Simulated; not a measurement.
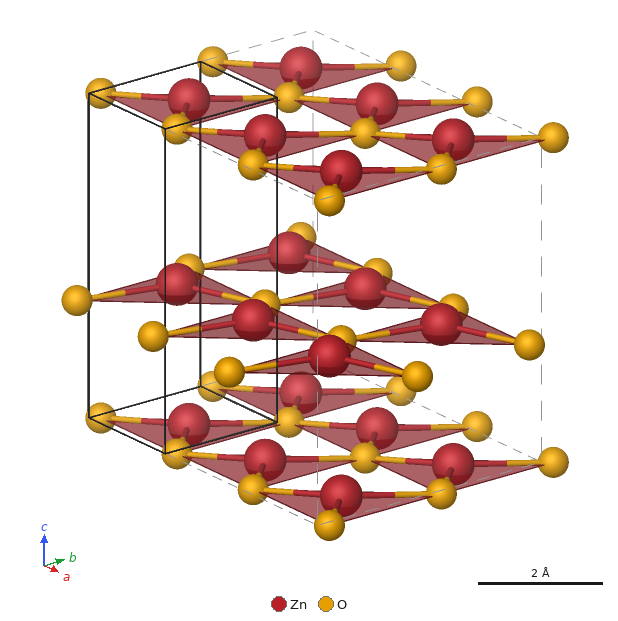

Structure drawing (polyhedral), viewed slightly off an axis. The picture spans 3×2×1 cells, one conventional unit cell being drawn with solid lines. Some atoms of the next cells are drawn as well.

ZnO, space group P6_3mc (No. 186), a = 3.08 Å, b = 3.08 Å, c = 5.40 Å, α = 90.00°, β = 90.00°, γ = 120.00°.

Level of theory and settings: unnamed code, DFT r2SCAN, scalar-relativistic, plane waves, PAW, cutoff 500 eV, k-mesh 9×9×6, Gaussian smearing of 0.02 eV, no spin polarisation.

Predict the gap.

A semiconductor at this level, with a gap of 1.29 eV on the k-mesh (the true edges may lie between mesh points, so the gap can be somewhat smaller).

Would the cell expand or shrink if it could?

The computed pressure is 32.9 GPa (compressed: it would expand). The stress isn't hydrostatic: its largest component is 49.6 GPa.

Origin of the cell: a measured structure from the Crystallography Open Database. The cell was then strained or its atoms displaced on purpose. It was run through an electronic-structure code as a DFT input.

At this level of theory the cell isn't at rest (compressed, at 33 GPa), so its distances can differ from those at equilibrium, the more so the softer the solid.

Time and hardware: the r2SCAN single point behind this (4 atoms in its input) took 18 s of wall time on one thread (processor not recorded). The command was `dft run input.yaml --threads 1 --pin off --max-ram 1331MiB --backend cpu --events-out ev --progress --plain --runs-dir out`. The program was a development build.
